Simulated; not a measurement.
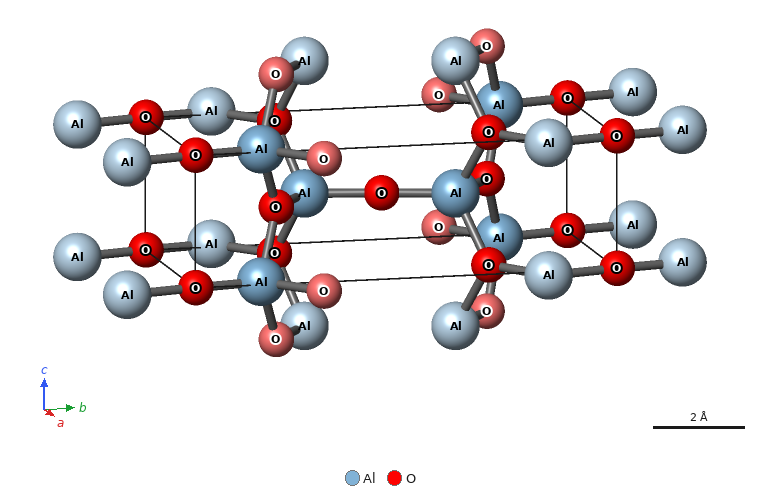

*The input geometry (ball-and-stick view of the cell of the calculation, seen slightly off an axis; neighbours outside the cell are drawn fainter). An atom can appear more than once, as a periodic image.*

## Geometry relaxation, with input and output: Al2O3 (part 1 of 2)

- system: Al2O3 (P1, 10 atoms in the cell)
- method: DFT LDA, scalar-relativistic, plane waves, PAW, no spin polarisation

The structure derives from a Materials Project entry. It belongs to a series of runs on one base structure; here: all Al atoms moved 0.04 A in one direction; relaxed back.

## The input
```yaml
crystal:
  lattice:
    - [4.5925857122, 0.0, 0.0]
    - [0.0, 9.5731211374, 0.0]
    - [0.0, 0.0, 2.9745879034]
  atoms:
    - { symbol: Al, position: [0.4126521344, 0.3287102605, 0.4973147027] }
    - { symbol: Al, position: [0.5848944356, 0.6667103873, 0.4973147027] }
    - { symbol: Al, position: [0.9126521344, 0.1667103873, -0.0026852973] }
    - { symbol: Al, position: [0.0848944356, 0.8287102605, -0.0026852973] }
    - { symbol: O, position: [0.7323732351, 0.2242126615, 0.5017901982] }
    - { symbol: O, position: [0.00081781, 0.0015264508, 0.0017901982] }
    - { symbol: O, position: [0.7692623849, 0.7242126615, 0.0017901982] }
    - { symbol: O, position: [0.2323732351, 0.2788402401, 0.0017901982] }
    - { symbol: O, position: [0.2692623849, 0.7788402401, 0.5017901982] }
    - { symbol: O, position: [0.50081781, 0.5015264508, 0.5017901982] }
basis:
  ecutwfc: 420
kpoints:
  mp_grid: { grid: [6, 4, 8] }
hamiltonian:
  xc: lda
scf:
  occupations: { method: gaussian, width: 0.05 }
output:
  forces: true
  stress: true
  eigenvalues: true
relax:
  adjacent_minimum: "off"
  f_tol: 0.01
  max_steps: 80
  cell: { stress_tol: 0.1 }
```

Run on 2 threads of Intel Xeon @ 2.50GHz (Skylake/Cascade Lake), 192 GiB of memory available, shared host.

Launch command:
```bash
dft run input.yaml --threads 2 --pin off --max-ram 5120MiB --backend cpu --events-out ev --progress --plain --runs-dir out
```

## Output
```
Engine: dft, x86_64-unknown-linux-gnu
Pseudopotentials: kind: paw
Pseudopotential: Al, paw, valence charge 3, recommended cutoff 420 eV (normal), Al.paw
Pseudopotential: O, paw, valence charge 6, recommended cutoff 420 eV (normal), O.paw
Functional definition: SPW92
  exchange = slater_x
  correlation = pw_c
Crystal: 10 atoms, lattice volume = 130.779 Å³
Basis set: ecut = 420 eV, 2557 PW (Γ)
Bands: 34, of which v1, the nominal top of the filled ones, is band 24 counted from 1 (23 counted from 0)
Symmetry: 1 space group operations
Space group: P1 (ITA 1), of the structure as read, at distance tolerance 5.1e-5 Å
k-points: 100 of 192 (time reversal used)
Non-local potential: Al, projectors of the file, l = 0: 2, l = 1: 2, l = 2: 1
Non-local potential: O, projectors of the file, l = 0: 2, l = 1: 2, l = 2: 1
PAW form: soft (Blöchl's): semilocal exchange-correlation on the pseudo side does not see the compensation charge
PAW frozen core: Al, regenerated for the run's functional, and the local potential with it (the file was generated under x = pbe(κ = 0.804, μ = 0.2195149727645171), c = pbe(β = 0.06672455060314922))
PAW frozen core: O, regenerated for the run's functional, and the local potential with it (the file was generated under x = pbe(κ = 0.804, μ = 0.2195149727645171), c = pbe(β = 0.06672455060314922))
PAW one-centre angular grid: Al, 110 points (default); XC on 64 Gauss nodes
PAW one-centre angular grid: O, 110 points (default); XC on 64 Gauss nodes
Initial density: superposition of atomic densities (neutral atoms: chi_scale 0, normalization atom), corrected by the library's trained network
Initial wavefunctions: pseudopotential atomic-orbital guess
Functional: x = slater, c = lda
SCF iter   1: F=—  HF=-5397.749032 eV  |F-HF|=—  |Δ(HF+E_count)|=         —  Δρ=1.36e-2  dr2=2.34e-1  ethr=1.77e-3  ⟨swp⟩=6.8  Hψ=17718  notcnv=0  defer=30
preconditioner: auto → Resta (q_TF=auto, 2.309 Å⁻¹)  ε∞=3.2  [insulator: Δε(μ)=3.309 eV  Ē_g=15.107 eV  σ=0.050 eV  W_gap=1.00  n_scr=22 (ndim 8)  ℏωp=22.5 eV  f_vac=0.139  D(μ)=0.00/eV (n_scr^D=0)  ε∞_Penn≈3.2]
SCF iter   2: F=—  HF=-5397.682049 eV  |F-HF|=—  |Δ(HF+E_count)|=   6.70e-2  Δρ=3.98e-3  dr2=7.69e-3  ethr=4.87e-4  ⟨swp⟩=2.5  Hψ=6803  notcnv=0  defer=294
SCF iter   3: F=—  HF=-5397.680141 eV  |F-HF|=—  |Δ(HF+E_count)|=   1.91e-3  Δρ=1.70e-3  dr2=2.65e-3  ethr=1.60e-5  ⟨swp⟩=2.2  Hψ=4707  notcnv=0  defer=294
SCF iter   4: F=—  HF=-5397.679865 eV  |F-HF|=—  |Δ(HF+E_count)|=   2.76e-4  Δρ=1.10e-3  dr2=1.29e-3  ethr=5.52e-6  ⟨swp⟩=2.5  Hψ=4545  notcnv=0  defer=294
SCF iter   5: F=—  HF=-5397.679563 eV  |F-HF|=—  |Δ(HF+E_count)|=   3.01e-4  Δρ=2.11e-4  dr2=8.56e-5  ethr=2.69e-6  ⟨swp⟩=2.5  Hψ=5048  notcnv=0  defer=294
SCF iter   6: F=—  HF=-5397.679575 eV  |F-HF|=—  |Δ(HF+E_count)|=   1.11e-5  Δρ=3.40e-5  dr2=2.93e-6  ethr=1.78e-7  ⟨swp⟩=2.6  Hψ=4932  notcnv=0  defer=294
SCF iter   7: F=-5397.679576 eV  HF=-5397.679576 eV  |F-HF|=3.08e-8  |Δ(HF+E_count)|=   1.07e-6  Δρ=5.10e-6  dr2=5.19e-8  ethr=2.08e-10  ⟨swp⟩=10.0  Hψ=18047  notcnv=0
SCF 1 converged in 7 iterations: F = -5397.679576 eV  dr2 = 5.19e-8
  greatest PAW one-centre occupation: 0.856 electrons in one spin orbital (limit 2), on the O atom at site 9 (counted from 0), in its partial waves of l = 0
relax step   1: F+E_penalty+E_count = -5397.67957561 eV  Δ(F+E_penalty+E_count) = +0.000e0 eV  max|allowed force component| = 1.749e0 eV/Å  Δτ_max = 0.0000 Å  P = +0.243 GPa  Ω = 130.779 Å³  (7 SCF iters, dr2 threshold 1.00e-7 eV, accepted)
Crystal: 10 atoms, lattice volume = 130.771 Å³
Initial density: handed on by an earlier stage of this run
Initial wavefunctions: those handed on with the density
iter 1 solved again at ethr=4.24e-6 eV; its pass at ethr=3.10e-3 eV (dr2=2.04e-3 eV) is discarded
SCF iter   1: F=—  HF=-5397.726791 eV  |F-HF|=—  |Δ(HF+E_count)|=         —  Δρ=1.42e-3  dr2=2.45e-3  ethr=4.24e-6  ⟨swp⟩=2.0  Hψ=15271  notcnv=0
preconditioner: auto → Resta (q_TF=auto, 2.309 Å⁻¹)  ε∞=3.2  [insulator: Δε(μ)=3.471 eV  Ē_g=15.251 eV  σ=0.050 eV  W_gap=1.00  n_scr=22 (ndim 8)  ℏωp=22.5 eV  f_vac=0.129  D(μ)=0.00/eV (n_scr^D=0)  ε∞_Penn≈3.2]
SCF iter   2: F=—  HF=-5397.725851 eV  |F-HF|=—  |Δ(HF+E_count)|=   9.40e-4  Δρ=6.03e-4  dr2=4.76e-4  ethr=4.24e-6  ⟨swp⟩=2.1  Hψ=4439  notcnv=0
SCF iter   3: F=—  HF=-5397.725638 eV  |F-HF|=—  |Δ(HF+E_count)|=   2.13e-4  Δρ=1.23e-4  dr2=1.51e-5  ethr=9.91e-7  ⟨swp⟩=2.2  Hψ=5305  notcnv=0
SCF iter   4: F=—  HF=-5397.725635 eV  |F-HF|=—  |Δ(HF+E_count)|=   2.71e-6  Δρ=6.13e-5  dr2=3.97e-6  ethr=3.15e-8  ⟨swp⟩=2.0  Hψ=5411  notcnv=0
SCF iter   5: F=-5397.725634 eV  HF=-5397.725635 eV  |F-HF|=3.88e-7  |Δ(HF+E_count)|=   7.11e-7  Δρ=2.44e-5  dr2=6.82e-7  ethr=2.08e-9  ⟨swp⟩=5.1  Hψ=14819  notcnv=0
SCF 2 converged in 5 iterations: F = -5397.725634 eV  dr2 = 6.82e-7
relax step   2: F+E_penalty+E_count = -5397.72563414 eV  Δ(F+E_penalty+E_count) = -4.606e-2 eV  max|allowed force component| = 1.107e0 eV/Å  Δτ_max = 0.0072 Å  P = +0.098 GPa  Ω = 130.771 Å³  energy of the carried Pulay correction = +3.857e-5 eV  (5 SCF iters, dr2 threshold 1.00e-6 eV, accepted)
Crystal: 10 atoms, lattice volume = 130.714 Å³
iter 1 solved again at ethr=2.08e-5 eV; its pass at ethr=3.10e-3 eV (dr2=9.97e-3 eV) is discarded
SCF iter   1: F=—  HF=-5397.775485 eV  |F-HF|=—  |Δ(HF+E_count)|=         —  Δρ=3.18e-3  dr2=1.02e-2  ethr=2.08e-5  ⟨swp⟩=2.1  Hψ=16529  notcnv=0
preconditioner: auto → Resta (q_TF=auto, 2.309 Å⁻¹)  ε∞=3.2  [insulator: Δε(μ)=3.473 eV  Ē_g=15.256 eV  σ=0.050 eV  W_gap=1.00  n_scr=22 (ndim 8)  ℏωp=22.5 eV  f_vac=0.129  D(μ)=0.00/eV (n_scr^D=0)  ε∞_Penn≈3.2]
SCF iter   2: F=—  HF=-5397.771586 eV  |F-HF|=—  |Δ(HF+E_count)|=   3.90e-3  Δρ=1.37e-3  dr2=2.16e-3  ethr=2.08e-5  ⟨swp⟩=2.2  Hψ=5382  notcnv=0
SCF iter   3: F=—  HF=-5397.770620 eV  |F-HF|=—  |Δ(HF+E_count)|=   9.66e-4  Δρ=2.19e-4  dr2=4.85e-5  ethr=4.51e-6  ⟨swp⟩=2.2  Hψ=5226  notcnv=0
SCF iter   4: F=—  HF=-5397.770619 eV  |F-HF|=—  |Δ(HF+E_count)|=   4.72e-7  Δρ=1.64e-4  dr2=2.70e-5  ethr=1.01e-7  ⟨swp⟩=2.0  Hψ=5766  notcnv=0
SCF iter   5: F=-5397.770613 eV  HF=-5397.770613 eV  |F-HF|=1.01e-7  |Δ(HF+E_count)|=   6.34e-6  Δρ=2.22e-5  dr2=7.61e-7  ethr=2.08e-9  ⟨swp⟩=6.0  Hψ=18346  notcnv=0
SCF 3 converged in 5 iterations: F = -5397.770613 eV  dr2 = 7.61e-7
  greatest PAW one-centre occupation: 0.856 electrons in one spin orbital (limit 2), on the O atom at site 5 (counted from 0), in its partial waves of l = 0
relax step   3: F+E_penalty+E_count = -5397.77061320 eV  Δ(F+E_penalty+E_count) = -4.498e-2 eV  max|allowed force component| = 1.155e-2 eV/Å  Δτ_max = 0.0179 Å  P = +0.006 GPa  Ω = 130.714 Å³  energy of the carried Pulay correction = +2.987e-4 eV  (5 SCF iters, dr2 threshold 1.00e-6 eV, accepted)
Crystal: 10 atoms, lattice volume = 130.706 Å³
iter 1 solved again at ethr=1.22e-6 eV; its pass at ethr=3.10e-3 eV (dr2=5.84e-4 eV) is discarded
SCF iter   1: F=—  HF=-5397.771080 eV  |F-HF|=—  |Δ(HF+E_count)|=         —  Δρ=6.50e-4  dr2=6.20e-4  ethr=1.22e-6  ⟨swp⟩=2.5  Hψ=15441  notcnv=0
preconditioner: auto → Resta (q_TF=auto, 2.309 Å⁻¹)  ε∞=3.2  [insulator: Δε(μ)=3.475 eV  Ē_g=15.256 eV  σ=0.050 eV  W_gap=1.00  n_scr=22 (ndim 8)  ℏωp=22.5 eV  f_vac=0.129  D(μ)=0.00/eV (n_scr^D=0)  ε∞_Penn≈3.2]
SCF iter   2: F=—  HF=-5397.770886 eV  |F-HF|=—  |Δ(HF+E_count)|=   1.94e-4  Δρ=3.41e-4  dr2=1.76e-4  ethr=1.22e-6  ⟨swp⟩=2.0  Hψ=4185  notcnv=0
SCF iter   3: F=—  HF=-5397.770819 eV  |F-HF|=—  |Δ(HF+E_count)|=   6.64e-5  Δρ=7.03e-5  dr2=5.34e-6  ethr=3.67e-7  ⟨swp⟩=2.1  Hψ=4961  notcnv=0
SCF iter   4: F=—  HF=-5397.770819 eV  |F-HF|=—  |Δ(HF+E_count)|=   2.25e-7  Δρ=4.24e-5  dr2=1.72e-6  ethr=1.11e-8  ⟨swp⟩=2.0  Hψ=5754  notcnv=0
SCF iter   5: F=—  HF=-5397.770819 eV  |F-HF|=—  |Δ(HF+E_count)|=   2.96e-7  Δρ=1.07e-5  dr2=1.26e-7  ethr=3.59e-9  ⟨swp⟩=2.7  Hψ=5839  notcnv=0
SCF iter   6: F=—  HF=-5397.770819 eV  |F-HF|=—  |Δ(HF+E_count)|=   2.48e-8  Δρ=5.04e-6  dr2=2.56e-8  ethr=2.63e-10  ⟨swp⟩=2.0  Hψ=4998  notcnv=0
SCF iter   7: F=-5397.770819 eV  HF=-5397.770819 eV  |F-HF|=7.18e-10  |Δ(HF+E_count)|=   3.69e-9  Δρ=6.76e-7  dr2=6.07e-10  ethr=1.74e-11  ⟨swp⟩=5.8  Hψ=12967  notcnv=0
SCF 4 converged in 7 iterations: F = -5397.770819 eV  dr2 = 6.07e-10
relax step   4: F+E_penalty+E_count = -5397.77081918 eV  Δ(F+E_penalty+E_count) = -2.060e-4 eV  max|allowed force component| = 4.265e-3 eV/Å  Δτ_max = 0.0115 Å  P = +0.005 GPa  Ω = 130.706 Å³  energy of the carried Pulay correction = +3.373e-4 eV  (7 SCF iters, dr2 threshold 8.33e-9 eV, accepted)
Initial wavefunctions: pseudopotential atomic-orbital guess (no wavefunctions were taken with the density)
iter 1 solved again at ethr=1.82e-7 eV; its pass at ethr=3.10e-3 eV (dr2=8.74e-5 eV) is discarded
SCF iter   1: F=—  HF=-5397.770523 eV  |F-HF|=—  |Δ(HF+E_count)|=         —  Δρ=5.90e-6  dr2=7.18e-9  ethr=1.82e-7  ⟨swp⟩=3.0  Hψ=26931  notcnv=0
eigensolver tolerance schedule: the retry pair's looser diagonalisation over-reported the residual by 12167.43 of it (diagonalisation noise at 2.51 of the residual, at the tolerance the schedule requests for it); recorded, not acted on — ethr = c·dr2/N_el stays at c = 1.0e-1
preconditioner: auto → Resta (q_TF=auto, 2.309 Å⁻¹)  ε∞=3.2  [insulator: Δε(μ)=3.476 eV  Ē_g=15.256 eV  σ=0.050 eV  W_gap=1.00  n_scr=22 (ndim 8)  ℏωp=22.5 eV  f_vac=0.129  D(μ)=0.00/eV (n_scr^D=0)  ε∞_Penn≈3.2]
SCF iter   2: F=—  HF=-5397.770523 eV  |F-HF|=—  |Δ(HF+E_count)|=   3.75e-7  Δρ=2.82e-6  dr2=2.23e-9  ethr=1.50e-11  ⟨swp⟩=3.1  Hψ=6679  notcnv=0
SCF iter   3: F=-5397.770523 eV  HF=-5397.770523 eV  |F-HF|=2.75e-10  |Δ(HF+E_count)|=  8.11e-10  Δρ=1.23e-6  dr2=3.32e-10  ethr=1.00e-12  ⟨swp⟩=4.5  Hψ=14183  notcnv=0
SCF 5 converged in 3 iterations: F = -5397.770523 eV  dr2 = 3.32e-10
relax step   5: F+E_penalty+E_count = -5397.77052269 eV  Δ(F+E_penalty+E_count) = +2.965e-4 eV  max|allowed force component| = 4.283e-3 eV/Å  Δτ_max = 0.0000 Å  P = +0.001 GPa  Ω = 130.706 Å³  stress off target by 1.49e-2 GPa  SCF on the basis re-selected at this cell (its energy is not comparable with the rows above)  (3 SCF iters)
```

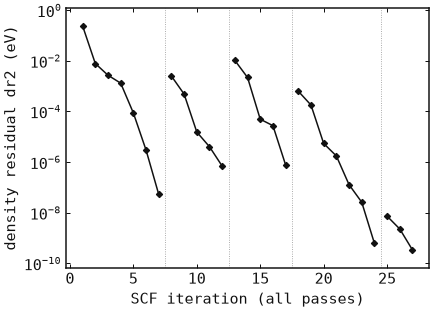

*Convergence of the self-consistent field: density residual dr2 against the SCF iteration. The dotted lines part the SCF passes of the relaxation: geometry steps, rejected trials and re-solves on a re-selected basis.*

The 5 passes take 3 to 7 iterations each, 27 in all.

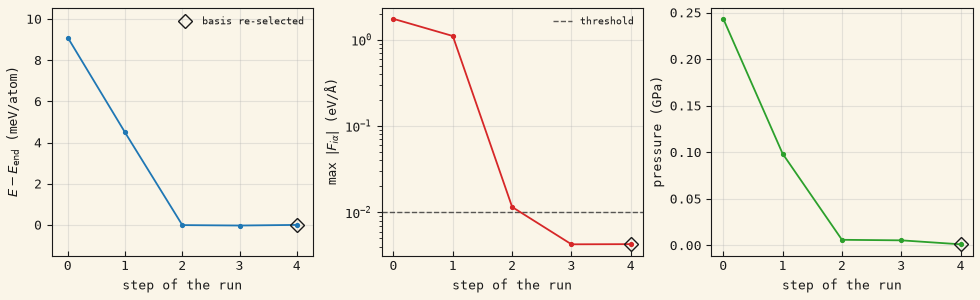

*Progress of the relaxation, step by step (the first geometry is step 0 here and step 1 in the log).*

Time and hardware: the LDA cell relaxation behind this (10 atoms in its input) took 2.4 min of wall time on 2 threads of Intel Xeon Platinum 8259CL (Skylake/Cascade Lake). The machine was shared with other jobs. The program was a development build.
